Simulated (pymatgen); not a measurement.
# X-ray and neutron powder patterns of Rb₂In₃

Rb₂In₃ in the tetragonal space group I4/mmm, with a = 6.916 Å and c = 15.934 Å (computed by DFT). The two patterns below are simulations from the same structure, for Cu Kα radiation (1.5418 Å) and neutrons of 2.0775 Å (without magnetic scattering). The axis Q = 4π sin θ/λ doesn’t depend on the wavelength, so lines of the same planes stand at the same place.

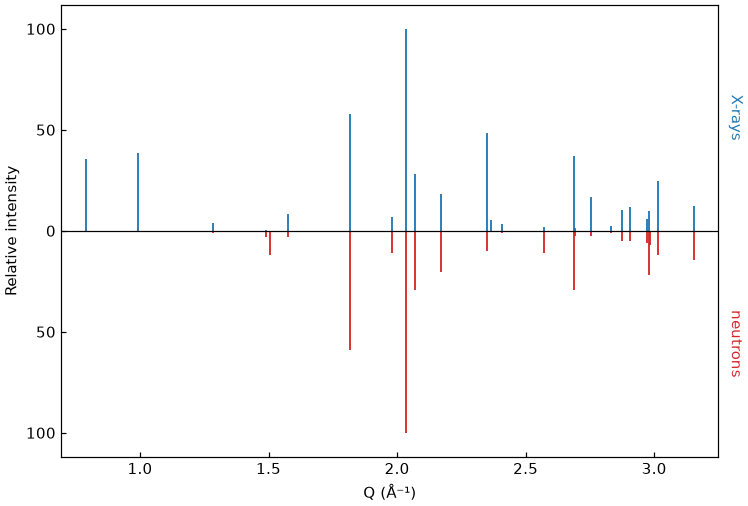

(114), at d = 3.088 Å, is the strongest line with both in the range shown. (213) goes from 48 % with X-rays to 10 % with neutrons. X-rays scatter from electrons, so In with 49 of them outweighs Rb with 37, and the atoms' scattering falls off towards high Q. Neutrons scatter from nuclei, without such a fall-off, and with scattering lengths that have nothing to do with the number of electrons: 4.1 fm for In and 7.1 fm for Rb. The X-ray pattern was computed with the atoms at rest, the neutron pattern with B factors of 0.5 to 0.6 Å². Both patterns are scaled to their strongest line in the range shown; lines under about 0.5 % are missing. The run says nothing on whether this crystal structure is the stable one.

Measured cost of the runs behind these results (pymatgen, Rb2In3), all on 1 thread of Arm Neoverse V2, shared host:

| run | wall time |
| --- | --- |
| X-ray powder pattern | 1.3 s |
| neutron powder pattern | 1.5 s |
